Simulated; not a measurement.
# CdI2: what the settings do to the optical spectrum

How far do the settings move the optical read-outs of CdI2? The cell comes from an older database entry, whose edges can differ from later determinations, mostly by under a per cent.

Program: an electronic-structure code. Level of theory: DFT, PBE, plane-wave PAW, default files, scalar-relativistic, independent-particle optical response without local fields. Results are calculated unless marked as measured.

In doubt: masses and optical values from hybrid runs of this build are listed as unsure, which bears on optical spectra.

### Step 1. Starting point

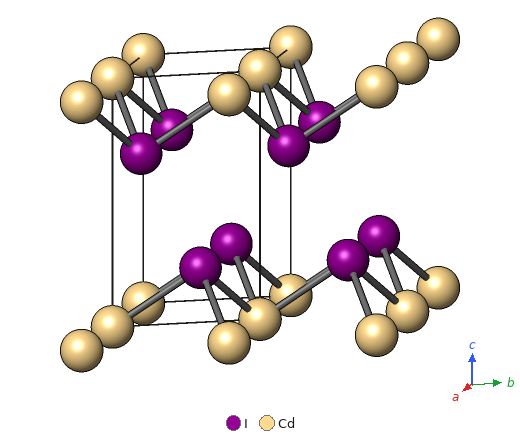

Start, viewed slightly off an axis; iodine purple, cadmium orange. 2×2×1 cells are drawn. Bonds to atoms that aren't drawn are left out. Some periodic images of atoms are drawn too.

### Step 2. Spectrum

With the density converged, the vertical transitions are summed over the zone.

input.yaml reads:

```yaml
crystal:
  lattice:
    - [4.244, 0.0, 0.0]
    - [-2.122, 3.6754118137, 0.0]
    - [0.0, 0.0, 6.859]
  atoms:
    - { symbol: I, position: [0.6666666667, 0.3333333333, 0.7508] }
    - { symbol: I, position: [0.3333333333, 0.6666666667, 0.2492] }
    - { symbol: Cd, position: [0.0, 0.0, 0.0] }
kpoints:
  mp_grid: { grid: [6, 6, 4] }
scf:
  occupations: { method: fixed }
hamiltonian:
  xc: pbe
  pseudopotentials: { kind: paw }
output:
  optics:
    e_range: [0, 20]
    de: 0.05
    sigma: 0.1
    nscf_kmesh: { grid: [9, 9, 4] }
    bands: { spectra_wanted_up_to: 20 }
```

On the command line:

```bash
$ dft run input.yaml --threads 4 --pin off --max-ram 8192MiB --backend cpu --events-out ev --progress --plain --runs-dir out
```

Numbers of over 12 decimals in the logs are rounded to 6 here.

What it wrote:

```text
[...]
Crystal: 3 atoms, lattice volume = 106.990 Å³
Basis set: ecut = 420 eV, 2081 PW (Γ)
Bands: 33, of which v1, the nominal top of the filled ones, is band 27 counted from 1 (26 counted from 0)
[...]
Space group: P-3m1 (ITA 164), of the structure as read, at distance tolerance 4.7e-5 Å
k-points: 24 of 144
[...]
preconditioner: auto → Resta (q_TF=auto, 2.434 Å⁻¹)  ε∞=3.5  [insulator: Δε(μ)=2.397 eV  Ē_g=11.603 eV  n_scr=22 (ndim 8)  ℏωp=18.3 eV  f_vac=0.132  ε∞_Penn≈3.5]
[...]
SCF 1 converged in 10 iterations: F = -23281.988080 eV  dr2 = 4.41e-12
[...]
SCF converged after 10 iterations
Free energy (F): -23281.988080 eV
[...]
Fermi energy:    6.230244 eV
[...]
(head of the table of spectra)
# eps_inf(xx yy zz) = 6.092512 6.092512 5.917323
# eps_inf_bands = all
# eps_inf_summed_bands(xx yy zz) = 6.020774 6.020774 5.845032
# eps_inf_completed(xx yy zz) = 6.092512 6.092512 5.917323
# k_sum = mesh_cells
# eps2_relative_error = 0.0006
# eps_inf_relative_error = 0.0038
# f_sum_n_eff(xx yy zz) = 33.500637 33.500637 33.475057 of n_electrons = 54.000000
# f_sum_n_eff_momentum_only(xx yy zz) = 17.485388 17.485388 17.424967
# n_bands = 76
# n_bands_set_by = photon_energy
# valid_up_to_ev = 28.370207
# evaluated_top_ev = 132.150000
# all_electron_strengths = true
# band_completion = completed
# lanczos_steps = 7
# wanted_up_to_ev = 20.000000
# change_inside_cells = 0.0008 (estimated)
```

It took 88 s on 4 threads of Arm Neoverse V1, shared host; peak memory 1.4 GiB.

This step gave:

```
electronic dielectric constant ε∞, mean over x, y and z (by symmetry where fewer were run)                                                          : 6.034
absorption onset, first axis (α over 10⁴ cm⁻¹, or the direct gap if that lies higher)                                                               : 2.669 eV
main peak of Im epsilon, first axis                                                                                                                 : 5.391 eV
centre of weight of the strongest loss peak in the window                                                                                           : 16.41 eV
photocurrent from vertical transitions in a film 500 nm thick on a perfect mirror (two passes), AM1.5G, no front reflection, all carriers collected : 4.310 mA/cm²
least direct gap on the mesh                                                                                                                        : 2.631 eV
bands summed                                                                                                                                        : 76
spectra valid up to                                                                                                                                 : 28.37 eV
program's estimate of the k-sum error in Im epsilon                                                                                                 : 0.06 %
electrons in the f-sum                                                                                                                              : 33.50
```

The Im ε has structure finer than the step of the table below, so its rows give means over 1 eV, whole bins alone (the curve runs from 0 to 20 eV). Peaks (eV: height): E ∥ x or y 4.0: 10.2, 5.4: 10.5, 6.5: 7.41, 8.1: 6.40; E ∥ z 3.5: 5.53, 4.5: 5.25, 5.7: 11.8, 6.8: 9.72, 8.1: 4.86.

Im ε against photon energy; means over each step:

```csv
photon energy (eV),E ∥ x or y,E ∥ z
2,5.4e-5,3.7e-4
3,1.66,3.04
4,7.86,4.62
5,7.30,5.16
6,7.39,9.34
7,5.69,7.43
8,5.16,4.15
9,2.93,3.35
10,2.19,2.03
11,1.43,1.57
12,1.10,1.02
13,1.05,1.09
14,1.05,0.986
15,0.619,0.692
16,0.482,0.471
17,0.484,0.452
18,0.444,0.452
19,0.404,0.398
```

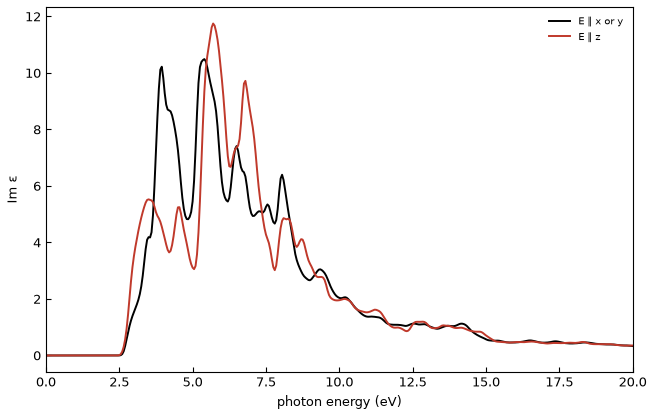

Im ε, plotted against photon energy.

### Step 3. Base functional on a coarse mesh, 6×6×4

To tell the functional's effect from that of the sum over k, the base functional is repeated as a sum at the points of a coarse mesh.

input.yaml, the sections that differ from step 2:

```yaml
kpoints:
  mp_grid: { grid: [5, 5, 3] }
scf:
  occupations: { method: fixed }
  n_extra_bands: 14
output:
  optics:
    e_range: [0, 12]
    de: 0.05
    sigma: 0.2
    nscf_kmesh: { grid: [6, 6, 4] }
    kdotp_interpolation: "off"
    bands: scf
# crystal, hamiltonian: as in step 2
```

What it wrote:

```text
[...]
Crystal: 3 atoms, lattice volume = 106.990 Å³
Basis set: ecut = 420 eV, 2081 PW (Γ)
Bands: 41, of which v1, the nominal top of the filled ones, is band 27 counted from 1 (26 counted from 0)
[...]
k-points: 12 of 75
[...]
SCF 1 converged in 10 iterations: F = -23281.982854 eV  dr2 = 2.62e-12
[...]
SCF converged after 10 iterations
Free energy (F): -23281.982854 eV
[...]
Fermi energy:    6.210242 eV
[...]
(head of the table of spectra)
# eps_inf(xx yy zz) = 5.979606 5.979606 5.712631
# eps_inf_bands = summed_by_request
# eps_inf_summed_bands(xx yy zz) = 5.979606 5.979606 5.712631
# k_sum = mesh_points (output.optics.kdotp_interpolation: off)
# eps_inf_relative_error = 0.0253
# f_sum_n_eff(xx yy zz) = 17.684620 17.684620 17.578236 of n_electrons = 54.000000
# f_sum_n_eff_momentum_only(xx yy zz) = 13.400881 13.400881 13.234773
# n_bands = 41
# valid_up_to_ev = 10.841821
# loss_band_truncation_warned_of = loss_summed_bands_xx loss_summed_bands_yy loss_summed_bands_zz
# evaluated_top_ev = 118.100000
# all_electron_strengths = true
```

Elapsed: 3.4 s, on 4 threads; peak memory 0.38 GiB; 11 s of CPU time.

Read-outs, printed or worked out from the files:

- electronic dielectric constant ε∞, mean over x, y and z (by symmetry where fewer were run): 5.891
- least direct gap on the mesh: 2.630 eV
- bands summed: 41
- spectra valid up to: 10.84 eV
- electrons in the f-sum: 17.68

The sum runs over mesh points 0.28 Å⁻¹ apart with no interpolation, so peaks are partly noise of the mesh and static values carry its error.

The runs together, line E ∥ x or y. Table of Im ε, E ∥ x or y by photon energy; read off at these points:

```csv
photon energy (eV),base run,"base functional on a coarse mesh, 6×6×4"
2.0,0,0
4.0,9.83,9.76
5.2,9.64,11.4
5.4,10.5,10.1
6.0,6.14,4.55
6.5,7.41,6.43
8.0,6.26,6.78
10.0,2.04,2.00
12.0,1.09,-
14.0,1.07,-
16.0,0.461,-
18.0,0.427,-
20.0,0.334,-
```

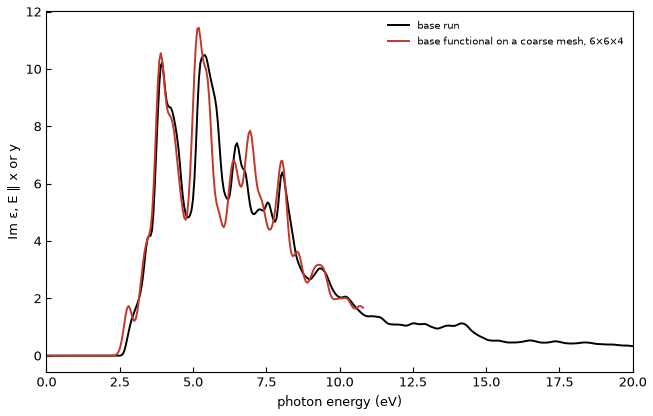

Im ε, E ∥ x or y, plotted against photon energy.

ε∞ goes from 6.03 to 5.89 and the least direct gap stays at 2.63 eV, in 3.8 % of the base run's time. The lines are 0.2 eV wide here and 0.1 eV there, which moves peaks by itself. This run lacks the estimate for the higher bands; the summed bands alone gave 5.96 in the other.

### Step 4. Hybrid HSE06

With a share of exact exchange the empty bands move up; the electron-hole attraction is still left out at this level.

This step: DFT, HSE06, plane-wave PAW, default files, scalar-relativistic, independent-particle optical response without local fields.

Edit input.yaml of step 3 so:

```diff
@@ -15,3 +15,3 @@
 hamiltonian:
-  xc: pbe
+  xc: hse06
   pseudopotentials: { kind: paw }
@@ -23,3 +23,2 @@
     nscf_kmesh: { grid: [6, 6, 4] }
-    kdotp_interpolation: "off"
     bands: scf
```

What it wrote:

```text
[...]
Crystal: 3 atoms, lattice volume = 106.990 Å³
Basis set: ecut = 420 eV, 2081 PW (Γ)
Bands: 41, of which v1, the nominal top of the filled ones, is band 27 counted from 1 (26 counted from 0)
[...]
k-points: 12 of 75
[...]
SCF 3 converged in 6 iterations: F = -23295.254754 eV  dr2 = 8.38e-12
[...]
SCF 4 converged in 3 iterations: F = -23295.254754 eV  dr2 = 6.82e-12
[...]
Free energy (F): -23295.254754 eV
[...]
Fermi energy:    5.564054 eV
[...]
(head of the table of spectra)
# eps_inf(xx yy zz) = 4.769072 4.769072 4.591659
# eps_inf_bands = summed_by_request
# eps_inf_summed_bands(xx yy zz) = 4.769072 4.769072 4.591659
# k_sum = mesh_points (a hybrid's exchange is known at the k-points alone)
# f_sum_n_eff(xx yy zz) = 19.443001 19.443001 19.345244 of n_electrons = 54.000000
# f_sum_n_eff_momentum_only(xx yy zz) = 11.860819 11.860819 11.743235
# n_bands = 41
# valid_up_to_ev = 9.398547
[...]
# evaluated_top_ev = 124.700000
# all_electron_strengths = true
```

It took 22 min on 4 threads; peak memory 2.1 GiB.

Read-outs, printed or worked out from the files:

- electronic dielectric constant ε∞, mean over x, y and z (by symmetry where fewer were run): 4.710
- least direct gap on the mesh: 3.658 eV
- spectra valid up to: 9.399 eV
- electrons in the f-sum: 19.44

The sum runs over mesh points 0.28 Å⁻¹ apart with no interpolation, so peaks are partly noise of the mesh and static values carry its error.

The runs together, line E ∥ x or y. Table of Im ε, E ∥ x or y by photon energy; read off at these points:

```
photon energy (eV)  yardstick  hybrid HSE06
              2.00          0             0
              2.50      0.240             0
              3.00       1.21             0
              3.50       4.19         0.149
              3.90       10.6          1.06
              4.00       9.76         0.874
              4.50       6.40          2.98
              5.00       8.70          8.29
              5.20       11.4          7.12
              5.50       9.65          6.98
              6.00       4.55          8.04
              6.15       4.96          12.1
              6.40       6.81          7.89
              6.50       6.43          7.87
              7.00       7.65          4.09
              7.50       4.68          6.34
              8.00       6.78          7.39
              8.50       3.58          5.11
              9.00        2.7          6.34
              9.50       2.92             -
             10.00       2.00             -
             10.50       1.65             -
```

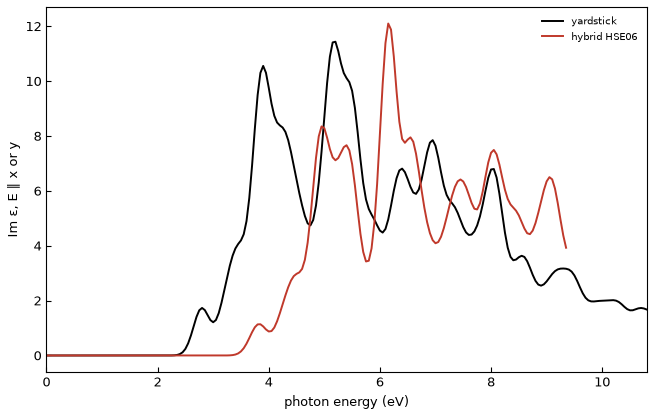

Im ε, E ∥ x or y against photon energy.

Against “base functional on a coarse mesh, 6×6×4”: ε∞ goes from 5.89 to 4.71 and the least direct gap goes from 2.63 to 3.66 eV, at 392 times that run's time.

### Step 5. Functional LDA

Another local or semilocal functional on the same cell shows how much of the result is the choice of functional.

This step: DFT, LDA, plane-wave PAW, default files, scalar-relativistic, independent-particle optical response without local fields.

input.yaml reads:

```yaml
crystal:
  lattice:
    - [4.244, 0.0, 0.0]
    - [-2.122, 3.6754118137, 0.0]
    - [0.0, 0.0, 6.859]
  atoms:
    - { symbol: I, position: [0.6666666667, 0.3333333333, 0.7508] }
    - { symbol: I, position: [0.3333333333, 0.6666666667, 0.2492] }
    - { symbol: Cd, position: [0.0, 0.0, 0.0] }
kpoints:
  mp_grid: { grid: [6, 6, 4] }
scf:
  occupations: { method: fixed }
hamiltonian:
  xc: lda
  pseudopotentials: { kind: paw }
output:
  optics:
    e_range: [0, 20]
    de: 0.05
    sigma: 0.1
    nscf_kmesh: { grid: [9, 9, 4] }
    bands: { spectra_wanted_up_to: 20 }
```

What it wrote:

```text
[...]
Crystal: 3 atoms, lattice volume = 106.990 Å³
Basis set: ecut = 420 eV, 2081 PW (Γ)
Bands: 33, of which v1, the nominal top of the filled ones, is band 27 counted from 1 (26 counted from 0)
[...]
k-points: 24 of 144
[...]
SCF 1 converged in 10 iterations: F = -22831.184123 eV  dr2 = 3.19e-12
[...]
SCF converged after 10 iterations
Free energy (F): -22831.184123 eV
[...]
Fermi energy:    5.946282 eV
[...]
(head of the table of spectra)
# eps_inf(xx yy zz) = 6.469174 6.469174 6.288862
# eps_inf_bands = all
# eps_inf_summed_bands(xx yy zz) = 6.397040 6.397040 6.216144
# eps_inf_completed(xx yy zz) = 6.469174 6.469174 6.288862
# k_sum = mesh_cells
# eps2_relative_error = 0.0006
# eps_inf_relative_error = 0.0038
# f_sum_n_eff(xx yy zz) = 33.610237 33.610237 33.582983 of n_electrons = 54.000000
# f_sum_n_eff_momentum_only(xx yy zz) = 17.545190 17.545190 17.483500
# n_bands = 76
# n_bands_set_by = photon_energy
# valid_up_to_ev = 28.219012
# evaluated_top_ev = 131.700000
# all_electron_strengths = true
# band_completion = completed
# lanczos_steps = 7
# wanted_up_to_ev = 20.000000
# change_inside_cells = 0.0008 (estimated)
```

Run time: 90 s. Hardware: 4 threads; peak memory 1.4 GiB; 5.7 min of CPU time.

Numbers from this step:

- electronic dielectric constant ε∞, mean over x, y and z (by symmetry where fewer were run): 6.409
- absorption onset, first axis (α over 10⁴ cm⁻¹, or the direct gap if that lies higher): 2.453 eV
- main peak of Im epsilon, first axis: 3.769 eV
- centre of weight of the strongest loss peak in the window: 16.27 eV
- photocurrent from vertical transitions in a film 500 nm thick on a perfect mirror (two passes), AM1.5G, no front reflection, all carriers collected: 7.089 mA/cm²
- least direct gap on the mesh: 2.357 eV
- bands summed: 76
- spectra valid up to: 28.22 eV
- electrons in the f-sum: 33.61

The Im ε, E ∥ x or y has structure finer than the step of the table below, so its rows give means over 2 eV, whole bins alone (the curve runs from 0 to 20 eV). Peaks (eV: height): base run 4.0: 10.2, 5.4: 10.5, 6.5: 7.41, 8.1: 6.40; functional LDA 3.8: 10.8, 5.1: 10.6, 6.3: 7.48, 8.0: 6.23.

The runs together, line E ∥ x or y. Im ε, E ∥ x or y against photon energy; means over each step:

```csv
photon energy (eV),base run,functional LDA
2,0.160,0.406
4,5.97,6.86
6,7.56,7.48
8,4.58,4.38
10,2.20,2.12
12,1.16,1.14
14,0.948,0.914
16,0.495,0.488
18,0.447,0.457
```

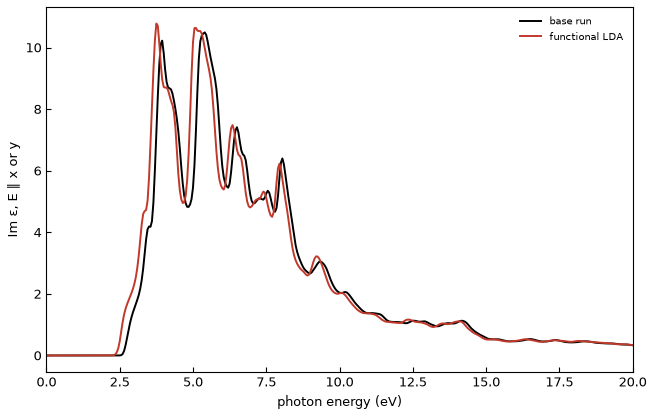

Im ε, E ∥ x or y, plotted against photon energy.

ε∞ goes from 6.03 to 6.41, the least direct gap goes from 2.63 to 2.36 eV, the onset goes from 2.67 to 2.45 eV and the main peak, at 5.39 eV before, now lies at 3.77 eV, at about the same cost.

(Part 1 of 2 ends here.)

[Logs are printed without paths, hosts, clocks, repeated set-up lines and the standing remarks that a program may print on its own settings, such as how far it seeks lower states.]

[Hosts, paths, dates, database ids (printed as entryN), source tags and the programs' standing remarks are cut or masked in the printed files.]
